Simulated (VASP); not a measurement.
# Electronic density of states of TiFe

TiFe (space group Pm3̄m, No. 221), with a = 2.910 Å. Calculated in VASP with the PBEsol functional (11 × 11 × 11 k-points). The cell was relaxed with PBEsol. Zero is the Fermi level.

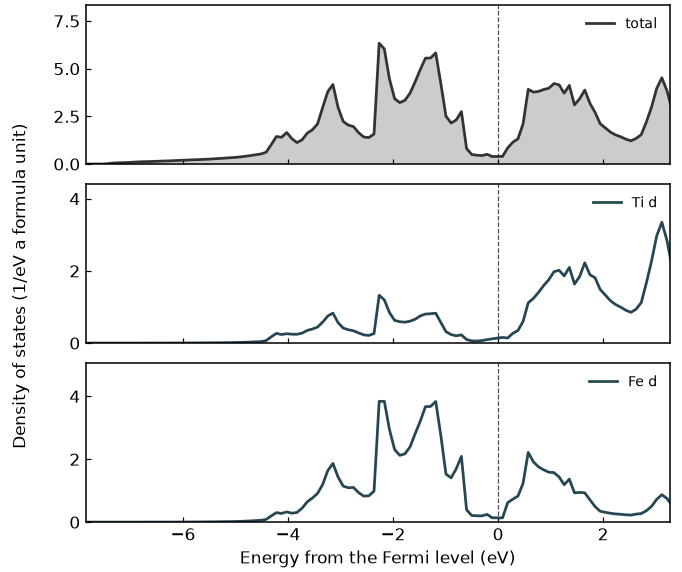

At the Fermi level there are 0.40 states per eV and formula unit; within 0.3 eV of it the states are mostly Fe d (about 55 %), then Ti d (25 %). The Fermi level lies in a dip, since the 2 eV below it average 2.8. From about −7.4 eV up to zero the filled states follow one another without a break and hold 12 electrons a formula unit; taken together they are mostly Fe d (about 55 %), then Ti d (15 %). The run's other 8 electrons a formula unit lie deeper. The run allowed for magnetic moments and ended with none. Shares are parts of the total, and like the curves by orbital they count only what lies inside spheres round the atoms.

The run (VASP, SCF and DOS, PBEsol, spin-polarised, TiFe, 2 atoms, k-mesh 11×11×11, cutoff 400 eV) took 7.4 s on 4 MPI ranks of Intel Xeon 6975P-C (Granite Rapids), shared host.
